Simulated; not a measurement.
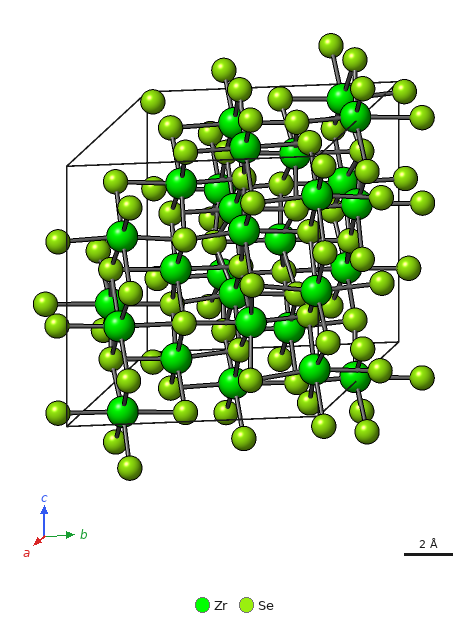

The structure as given in the input (ball-and-stick view of the cell of the calculation, seen slightly off an axis; bonded neighbours outside the cell are drawn too). An atom can appear more than once, as a periodic image.

# Single-point calculation, with input and output: Zr13Se18 (charge −2) (part 1 of 2)

The run: single-point calculation of Zr13Se18 (defect cell, 62 atoms in the cell, total charge −2). Method and program: DFT PBE, scalar-relativistic, plane waves, PAW, spin-polarised.

The structure derives from a Materials Project entry.

### Input
```yaml
crystal:
  lattice:
    - [11.830491, -5.35534, 0.0]
    - [0.0, 10.71068, 0.0]
    - [0.0, 0.0, 11.29518]
  atoms:
    - { symbol: Zr, position: [0.1832667906, 0.3588918448, 0.3370851209] }
    - { symbol: Zr, position: [0.1828846561, 0.3472543006, 0.6638985971] }
    - { symbol: Zr, position: [0.4749965031, -0.0204244666, 0.0014613214] }
    - { symbol: Zr, position: [0.5187727834, 0.0211678953, 0.3326151861] }
    - { symbol: Zr, position: [0.4863811342, -0.0113504677, 0.6684907871] }
    - { symbol: Zr, position: [0.8210604412, 0.6523754169, -0.0048070376] }
    - { symbol: Zr, position: [0.8560573267, 0.6863235798, 0.3323101389] }
    - { symbol: Zr, position: [0.8165366188, 0.6460692624, 0.6750729484] }
    - { symbol: Zr, position: [-0.0182039511, -0.0202494574, 0.1756865397] }
    - { symbol: Zr, position: [-0.0112283318, -0.0108805739, 0.4793230932] }
    - { symbol: Zr, position: [-0.0168777273, -0.0094291142, 0.8449062633] }
    - { symbol: Zr, position: [0.341913221, 0.6746419486, 0.1645812776] }
    - { symbol: Zr, position: [0.3343131332, 0.63580187, 0.5042150268] }
    - { symbol: Zr, position: [0.3389766407, 0.6972746542, 0.8325003976] }
    - { symbol: Zr, position: [0.6874341923, 0.3358557355, 0.1592160198] }
    - { symbol: Zr, position: [0.6705692157, 0.3284104178, 0.4974188851] }
    - { symbol: Zr, position: [0.6891471836, 0.3558702594, 0.8304319471] }
    - { symbol: Zr, position: [0.1836456767, 0.8354845982, -0.0078639804] }
    - { symbol: Zr, position: [0.1339422867, 0.8341993501, 0.3288389344] }
    - { symbol: Zr, position: [0.1838627967, 0.839782054, 0.6704725616] }
    - { symbol: Zr, position: [0.4931143812, 0.5033711749, 0.0016020972] }
    - { symbol: Zr, position: [0.4808841266, 0.5003990838, 0.3427785716] }
    - { symbol: Zr, position: [0.4800982098, 0.4991352034, 0.6680731216] }
    - { symbol: Zr, position: [0.8394317119, 0.1714359569, 0.0042915194] }
    - { symbol: Zr, position: [0.8442124925, 0.1591226059, 0.3343264684] }
    - { symbol: Zr, position: [0.8240867228, 0.1644187648, 0.6729446403] }
    - { symbol: Se, position: [0.0080966174, 0.2487367415, 0.1676294542], spin: 0.2 }
    - { symbol: Se, position: [0.0036456676, 0.2549726378, 0.5022648042] }
    - { symbol: Se, position: [0.0013712757, 0.251683795, 0.8305535334], spin: 0.2 }
    - { symbol: Se, position: [0.3278948756, 0.9307241889, 0.180292712] }
    - { symbol: Se, position: [0.3320103987, 0.9116315995, 0.4874129057] }
    - { symbol: Se, position: [0.3356132871, 0.9603986182, 0.8309028636] }
    - { symbol: Se, position: [0.664161589, 0.5801853303, 0.1753880328] }
    - { symbol: Se, position: [0.6642433347, 0.5844876731, 0.4959715721] }
    - { symbol: Se, position: [0.6542732844, 0.5937988617, 0.8317561145] }
    - { symbol: Se, position: [0.1765481736, 0.585167242, 0.0002713], spin: 0.2 }
    - { symbol: Se, position: [0.1716611646, 0.5985965543, 0.3357913408] }
    - { symbol: Se, position: [0.1648728102, 0.5847485112, 0.6693468213] }
    - { symbol: Se, position: [0.515239515, 0.2580270032, -0.0009879689] }
    - { symbol: Se, position: [0.5100158891, 0.2626116556, 0.3207115377] }
    - { symbol: Se, position: [0.5115776361, 0.2586568368, 0.6695069141] }
    - { symbol: Se, position: [0.8159559857, 0.906802311, 0.0022908068] }
    - { symbol: Se, position: [0.8071877167, 0.8998550295, 0.3351270308] }
    - { symbol: Se, position: [0.8268201297, 0.9101458681, 0.6637035037] }
    - { symbol: Se, position: [-0.0002736483, 0.7306430405, 0.1486708182] }
    - { symbol: Se, position: [-0.000844377, 0.7367805931, 0.5137660838] }
    - { symbol: Se, position: [0.0022388117, 0.740817233, 0.8303682199] }
    - { symbol: Se, position: [0.3289817832, 0.4101861797, 0.160812996], spin: 0.2 }
    - { symbol: Se, position: [0.3324879569, 0.3729713661, 0.5022490661] }
    - { symbol: Se, position: [0.325468756, 0.4180163784, 0.8444285292], spin: 0.2 }
    - { symbol: Se, position: [0.6686753696, 0.0708468568, 0.1614517216] }
    - { symbol: Se, position: [0.666168883, 0.0684579906, 0.5051042618] }
    - { symbol: Se, position: [0.661040585, 0.0858447761, 0.840279092] }
    - { symbol: Se, position: [0.1481070426, 0.0697849856, 0.0014240473], spin: 0.2 }
    - { symbol: Se, position: [0.1638216931, 0.0918573884, 0.3263049535] }
    - { symbol: Se, position: [0.1472593901, 0.073625636, 0.6672488535] }
    - { symbol: Se, position: [0.511468595, 0.7583874556, -0.0004325276] }
    - { symbol: Se, position: [0.503549447, 0.7565363893, 0.3376234513] }
    - { symbol: Se, position: [0.5082509159, 0.7550251703, 0.6662289318] }
    - { symbol: Se, position: [0.8568112329, 0.4265740044, -0.0036484652] }
    - { symbol: Se, position: [0.844200668, 0.4172891727, 0.3359871419] }
    - { symbol: Se, position: [0.8476945998, 0.4194996131, 0.6570054545] }
magnetization:
  spin_polarized: true
total_charge: -2
basis:
  ecutwfc: 420
  fft_grid_basis: typed
kpoints:
  mp_grid: { grid: [1, 1, 1] }
hamiltonian:
  xc: pbe
  pseudopotentials: { kind: paw }
scf:
  occupations: { method: gaussian, width: 0.05 }
output:
  forces: true
  stress: false
  eigenvalues: true
  bader: true
  write_density: true
  volumetric_format: npy
  populations: true
```

Hardware: 8 threads of Intel Xeon (Sapphire Rapids), 32 GiB of memory available, shared host.

Command:
```bash
dft run input.yaml --threads 8 --pin off --max-ram 16384MiB --backend cpu --events-out ev --progress --plain --runs-dir out
```

### Log
```
Engine: dft, x86_64-unknown-linux-gnu
Pseudopotentials: kind: paw
Pseudopotential: Zr, paw, valence charge 12, recommended cutoff 420 eV (normal), Zr.paw
Pseudopotential: Se, paw, valence charge 16, recommended cutoff 420 eV (normal), Se.paw
Functional definition: PBE
  parameter kappa = 0.804
  parameter beta = 0.06672455060314922
  exchange = pbe_x(kappa = kappa, mu = beta*pi^2/3)
  correlation = pbe_c(beta = beta)
Crystal: 62 atoms, lattice volume = 1431.242 Å³
Basis set: ecut = 420 eV, 27999 PW (Γ), exchange–correlation on 180×144×160 points (8 copies of the dense FFT grid, shifted against one another)
Bands: 535, of which v1, the nominal top of the filled ones, is band 445 counted from 1 (444 counted from 0)
Symmetry: 1 space group operations
Space group: P1 (ITA 1), of the structure as read, at distance tolerance 1.1e-4 Å
Magnetic group: BNS 1.1 (UNI 1), of the structure as read, at distance tolerance 1.1e-4 Å
k-points: 1
Non-local potential: Zr, projectors of the file, l = 0: 3, l = 1: 2, l = 2: 2, l = 3: 2
Non-local potential: Se, projectors of the file, l = 0: 2, l = 1: 2, l = 2: 3, l = 3: 1
PAW form: soft (Blöchl's): semilocal exchange-correlation on the pseudo side does not see the compensation charge
PAW one-centre angular grid: Zr, 590 points (default); XC on 64 Gauss nodes
PAW one-centre angular grid: Se, 590 points (default); XC on 64 Gauss nodes
Initial density: superposition of atomic densities (chi_scale 0.1, normalization cell, long waves kept (reshape's long-wave potential 0.25 eV rms))
Starting moments: Σ|m| = 1.2 μB on 6 of 62 sites
Initial wavefunctions: pseudopotential atomic-orbital guess
Functional: x = pbe(κ = 0.804, μ = 0.2195149727645171), c = pbe(β = 0.06672455060314922)
SCF iter   1: F=—  HF=-305793.588180 eV  |F-HF|=—  |Δ(HF+E_count)|=         —  Δρ=4.43e-2 (↑4.43e-2 ↓4.38e-2)  dr2=4.31e2  dr2_m=2.39e-2  M=0.103 μB ∫|m|=0.300 μB  β_m=0.30  ethr=3.10e-3  ⟨swp⟩=5.0  Hψ=3728  notcnv=0  defer=42
Mixer restart at iter 1: flushing history
preconditioner: auto → Resta (q_TF=auto, 2.521 Å⁻¹)  ε∞=8.3  [insulator: Δε(μ)=0.065 eV  Ē_g=6.534 eV  σ=0.050 eV  W_gap=0.64  n_scr=384 (ndim 8)  ℏωp=17.6 eV  f_vac=0.020  D(μ)=28.26/eV (n_scr^D=158)  ε∞_Penn≈8.3]
spin=Collinear: Resta preconditioning applied to the charge; magnetization (m = ρ↑ − ρ↓) channel mixes plain (no charge-response kernel on spin).
SCF iter   2: F=—  HF=-305742.608603 eV  |F-HF|=—  |Δ(HF+E_count)|=    5.10e1  Δρ=2.12e-2 (↑2.12e-2 ↓2.08e-2)  dr2=8.49e1  dr2_m=1.48e-2  M=0.034 μB ∫|m|=0.153 μB  β_m=0.39  ethr=3.10e-3  ⟨swp⟩=3.0  Hψ=1638  notcnv=0  defer=148
preconditioner: auto → Kerker (q_TF=auto, 2.521 Å⁻¹)  [metal: Δε(μ)=0.047 eV  Ē_g=7.078 eV  σ=0.050 eV  W_gap=0.50  n_scr=384 (ndim 8)  ℏωp=17.6 eV  f_vac=0.017  D(μ)=35.61/eV (n_scr^D=238)]
spin=Collinear: Kerker preconditioning applied to the charge; magnetization (m = ρ↑ − ρ↓) channel mixes plain (no charge-response kernel on spin).
SCF iter   3: F=—  HF=-305727.266182 eV  |F-HF|=—  |Δ(HF+E_count)|=    1.53e1  Δρ=1.05e-2 (↑1.05e-2 ↓1.05e-2)  dr2=1.92e1  dr2_m=4.36e-3  M=0.022 μB ∫|m|=0.077 μB  β_m=0.50  ethr=3.10e-3  ⟨swp⟩=2.0  Hψ=1514  notcnv=0  defer=148
SCF iter   4: F=—  HF=-305724.629816 eV  |F-HF|=—  |Δ(HF+E_count)|=    2.64e0  Δρ=5.01e-3 (↑4.93e-3 ↓5.01e-3)  dr2=3.07e0  dr2_m=2.34e-4  M=0.019 μB ∫|m|=0.034 μB  β_m=0.65  ethr=2.15e-3  ⟨swp⟩=2.0  Hψ=1346  notcnv=0  defer=148
SCF iter   5: F=—  HF=-305725.081094 eV  |F-HF|=—  |Δ(HF+E_count)|=   4.51e-1  Δρ=2.41e-3 (↑2.41e-3 ↓2.39e-3)  dr2=1.15e0  dr2_m=6.18e-6  M=0.019 μB ∫|m|=0.023 μB  β_m=0.75  ethr=3.45e-4  ⟨swp⟩=2.0  Hψ=1326  notcnv=0  defer=148
SCF iter   6: F=—  HF=-305724.979708 eV  |F-HF|=—  |Δ(HF+E_count)|=   1.01e-1  Δρ=1.29e-3 (↑1.29e-3 ↓1.27e-3)  dr2=3.80e-1  dr2_m=9.18e-6  M=0.034 μB ∫|m|=0.038 μB  β_m=0.88  ethr=1.29e-4  ⟨swp⟩=2.0  Hψ=1356  notcnv=0  defer=148
SCF iter   7: F=—  HF=-305725.001797 eV  |F-HF|=—  |Δ(HF+E_count)|=   2.21e-2  Δρ=8.74e-4 (↑8.72e-4 ↓8.74e-4)  dr2=1.73e-1  dr2_m=3.51e-6  M=0.051 μB ∫|m|=0.056 μB  β_m=0.85  ethr=4.27e-5  ⟨swp⟩=2.0  Hψ=1392  notcnv=0  defer=148
SCF iter   8: F=—  HF=-305725.018036 eV  |F-HF|=—  |Δ(HF+E_count)|=   1.62e-2  Δρ=4.37e-4 (↑4.37e-4 ↓4.10e-4)  dr2=3.13e-2  dr2_m=1.72e-5  M=0.086 μB ∫|m|=0.092 μB  β_m=0.93  ethr=1.95e-5  ⟨swp⟩=2.0  Hψ=1317  notcnv=0  defer=148
SCF iter   9: F=—  HF=-305725.024563 eV  |F-HF|=—  |Δ(HF+E_count)|=   6.53e-3  Δρ=2.48e-4 (↑2.45e-4 ↓2.48e-4)  dr2=1.45e-2  dr2_m=3.72e-5  M=0.139 μB ∫|m|=0.148 μB  β_m=0.93  ethr=3.52e-6  ⟨swp⟩=2.0  Hψ=1326  notcnv=0  defer=148
SCF iter  10: F=—  HF=-305725.025984 eV  |F-HF|=—  |Δ(HF+E_count)|=   1.42e-3  Δρ=1.56e-4 (↑1.56e-4 ↓1.37e-4)  dr2=2.29e-3  dr2_m=1.05e-4  M=0.220 μB ∫|m|=0.234 μB  β_m=0.92  ethr=1.63e-6  ⟨swp⟩=2.0  Hψ=1320  notcnv=0  defer=148
SCF iter  11: F=—  HF=-305725.027244 eV  |F-HF|=—  |Δ(HF+E_count)|=   1.26e-3  Δρ=1.59e-4 (↑1.48e-4 ↓1.59e-4)  dr2=9.29e-4  dr2_m=2.50e-4  M=0.345 μB ∫|m|=0.369 μB  β_m=0.96  ethr=2.57e-7  ⟨swp⟩=2.0  Hψ=1630  notcnv=0  defer=148
SCF iter  12: F=—  HF=-305725.028337 eV  |F-HF|=—  |Δ(HF+E_count)|=   1.09e-3  Δρ=2.15e-4 (↑2.15e-4 ↓1.95e-4)  dr2=4.21e-4  dr2_m=5.27e-4  M=0.511 μB ∫|m|=0.548 μB  β_m=0.61  ethr=1.04e-7  ⟨swp⟩=2.0  Hψ=1957  notcnv=0  defer=148
SCF iter  13: F=-305725.030972 eV  HF=-305725.032585 eV  |F-HF|=1.61e-3  |Δ(HF+E_count)|=   4.25e-3  Δρ=3.87e-4 (↑3.87e-4 ↓2.56e-4)  dr2=4.14e-3  dr2_m=1.21e-3  M=0.922 μB ∫|m|=0.997 μB  β_m=0.58  ethr=4.73e-8  ⟨swp⟩=3.0  Hψ=2204  notcnv=0  defer=148
SCF iter  14: F=-305725.030699 eV  HF=-305725.037114 eV  |F-HF|=6.42e-3  |Δ(HF+E_count)|=   4.53e-3  Δρ=3.90e-4 (↑3.90e-4 ↓2.53e-4)  dr2=9.05e-3  dr2_m=1.00e-3  M=1.214 μB ∫|m|=1.338 μB  β_m=0.81  ethr=4.73e-8  ⟨swp⟩=3.0  Hψ=1994  notcnv=0  defer=148
SCF iter  15: F=-305725.036917 eV  HF=-305725.040595 eV  |F-HF|=3.68e-3  |Δ(HF+E_count)|=   3.48e-3  Δρ=2.02e-4 (↑1.92e-4 ↓2.02e-4)  dr2=4.53e-3  dr2_m=3.32e-4  M=1.505 μB ∫|m|=1.711 μB  β_m=0.91  ethr=4.73e-8  ⟨swp⟩=3.0  Hψ=2516  notcnv=0  defer=148
SCF iter  16: F=-305725.039481 eV  HF=-305725.038615 eV  |F-HF|=8.66e-4  |Δ(HF+E_count)|=   1.98e-3  Δρ=2.46e-4 (↑2.26e-4 ↓2.46e-4)  dr2=3.54e-4  dr2_m=7.03e-4  M=1.384 μB ∫|m|=1.549 μB  β_m=0.70  ethr=4.73e-8  ⟨swp⟩=3.0  Hψ=1975  notcnv=0  defer=148
SCF iter  17: F=-305725.042073 eV  HF=-305725.042135 eV  |F-HF|=6.20e-5  |Δ(HF+E_count)|=   3.52e-3  Δρ=1.56e-4 (↑1.11e-4 ↓1.56e-4)  dr2=5.23e-4  dr2_m=2.13e-4  M=1.754 μB ∫|m|=2.046 μB  β_m=0.98  ethr=3.98e-8  ⟨swp⟩=3.0  Hψ=2819  notcnv=0  defer=148
SCF iter  18: F=-305725.042737 eV  HF=-305725.042640 eV  |F-HF|=9.71e-5  |Δ(HF+E_count)|=   5.05e-4  Δρ=9.61e-5 (↑8.84e-5 ↓9.61e-5)  dr2=1.08e-4  dr2_m=1.04e-4  M=1.747 μB ∫|m|=2.028 μB  β_m=0.99  ethr=3.98e-8  ⟨swp⟩=2.0  Hψ=2044  notcnv=0  defer=148
SCF iter  19: F=-305725.043028 eV  HF=-305725.042999 eV  |F-HF|=2.92e-5  |Δ(HF+E_count)|=   3.59e-4  Δρ=9.68e-5 (↑9.68e-5 ↓8.40e-5)  dr2=1.55e-4  dr2_m=1.01e-4  M=1.874 μB ∫|m|=2.228 μB  β_m=0.99  ethr=1.21e-8  ⟨swp⟩=3.0  Hψ=2311  notcnv=0  defer=148
SCF iter  20: F=-305725.042982 eV  HF=-305725.042816 eV  |F-HF|=1.66e-4  |Δ(HF+E_count)|=   1.83e-4  Δρ=9.56e-5 (↑9.17e-5 ↓9.56e-5)  dr2=2.00e-5  dr2_m=1.14e-4  M=1.765 μB ∫|m|=2.045 μB  β_m=1.00  ethr=1.21e-8  ⟨swp⟩=3.0  Hψ=2575  notcnv=0  defer=148
SCF iter  21: F=-305725.043227 eV  HF=-305725.043259 eV  |F-HF|=3.19e-5  |Δ(HF+E_count)|=   4.43e-4  Δρ=1.50e-5 (↑1.23e-5 ↓1.50e-5)  dr2=3.62e-5  dr2_m=7.88e-7  M=1.855 μB ∫|m|=2.185 μB  β_m=0.90  ethr=2.24e-9  ⟨swp⟩=3.0  Hψ=2832  notcnv=0  defer=148
SCF iter  22: F=-305725.043249 eV  HF=-305725.043256 eV  |F-HF|=6.34e-6  |Δ(HF+E_count)|=   3.44e-6  Δρ=1.27e-5 (↑1.27e-5 ↓1.19e-5)  dr2=1.02e-5  dr2_m=1.52e-6  M=1.861 μB ∫|m|=2.197 μB  β_m=0.88  ethr=2.24e-9  ⟨swp⟩=2.0  Hψ=1924  notcnv=0  defer=148
SCF iter  23: F=-305725.043258 eV  HF=-305725.043259 eV  |F-HF|=1.08e-6  |Δ(HF+E_count)|=   3.53e-6  Δρ=4.34e-6 (↑4.34e-6 ↓2.98e-6)  dr2=1.77e-6  dr2_m=9.21e-8  M=1.854 μB ∫|m|=2.185 μB  β_m=0.82  ethr=1.14e-9  ⟨swp⟩=2.0  Hψ=1961  notcnv=0  defer=148
SCF iter  24: F=-305725.043259 eV  HF=-305725.043259 eV  |F-HF|=3.17e-8  |Δ(HF+E_count)|=   1.63e-7  Δρ=3.19e-6 (↑2.95e-6 ↓3.19e-6)  dr2=3.91e-7  dr2_m=1.06e-7  M=1.852 μB ∫|m|=2.183 μB  β_m=0.91  ethr=1.99e-10  ⟨swp⟩=2.0  Hψ=1887  notcnv=0  defer=148
SCF iter  25: F=-305725.043259 eV  HF=-305725.043260 eV  |F-HF|=9.05e-8  |Δ(HF+E_count)|=   4.84e-7  Δρ=1.23e-6 (↑1.16e-6 ↓1.23e-6)  dr2=1.68e-7  dr2_m=1.10e-8  M=1.855 μB ∫|m|=2.188 μB  β_m=0.87  ethr=4.40e-11  ⟨swp⟩=3.0  Hψ=1971  notcnv=0  defer=148
SCF iter  26: F=-305725.043260 eV  HF=-305725.043260 eV  |F-HF|=4.07e-8  |Δ(HF+E_count)|=   4.54e-8  Δρ=7.65e-7 (↑7.65e-7 ↓4.23e-7)  dr2=6.54e-8  dr2_m=1.74e-9  M=1.855 μB ∫|m|=2.187 μB  β_m=0.85  ethr=1.89e-11  ⟨swp⟩=2.0  Hψ=1949  notcnv=0  defer=148
SCF iter  27: F=-305725.043260 eV  HF=-305725.043260 eV  |F-HF|=1.15e-8  |Δ(HF+E_count)|=   1.86e-9  Δρ=5.42e-7 (↑5.42e-7 ↓2.89e-7)  dr2=2.19e-8  dr2_m=1.60e-9  M=1.855 μB ∫|m|=2.187 μB  β_m=0.92  ethr=7.35e-12  ⟨swp⟩=9.0  Hψ=5211  notcnv=0
SCF iter  28: F=-305725.043260 eV  HF=-305725.043260 eV  |F-HF|=3.96e-9  |Δ(HF+E_count)|=   5.47e-9  Δρ=1.69e-7 (↑1.55e-7 ↓1.69e-7)  dr2=6.40e-9  dr2_m=1.24e-10  M=1.855 μB ∫|m|=2.187 μB  ethr=2.46e-12  ⟨swp⟩=2.5  Hψ=1967  notcnv=0
SCF 1 converged in 28 iterations: F = -305725.043260 eV  dr2 = 6.40e-9
  greatest PAW one-centre occupation: 1.000 electrons in one spin orbital (limit 2), on the Se atom at site 31 (counted from 0), in its partial waves of l = 2
```

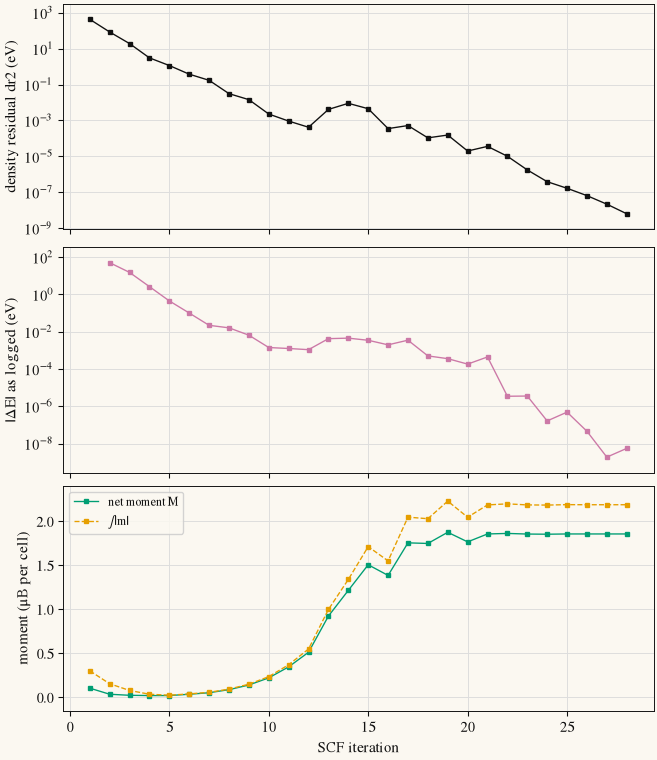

Convergence of the self-consistent field: density residual dr2, size of the energy change and magnetic moment against the SCF iteration. The residual falls unevenly and jumps up by a factor of two or more 2 times on the way down. The net moment goes from 0.1 to 1.9 μB per cell.

```
at 3 of the mixer's solves, the last at iteration 16, it left a direction of its history that read negative out of its fit and stepped the other way along it
SCF converged after 28 iterations
Magnetization: 1.8546 μB (445.9273 up, 444.0727 down)
Absolute magnetization: 2.1956 μB (∫|ρ↑−ρ↓|, with the PAW one-centre terms)
Spin contamination: 0.0164 ħ² per cell (⟨S²⟩ above its minimum at these occupations)
```

Cost: the run behind this (62 atoms in its input) needed 2.5 min on 8 threads of Intel Xeon Platinum 8488C (Sapphire Rapids). The machine was shared, and the program was a development build.
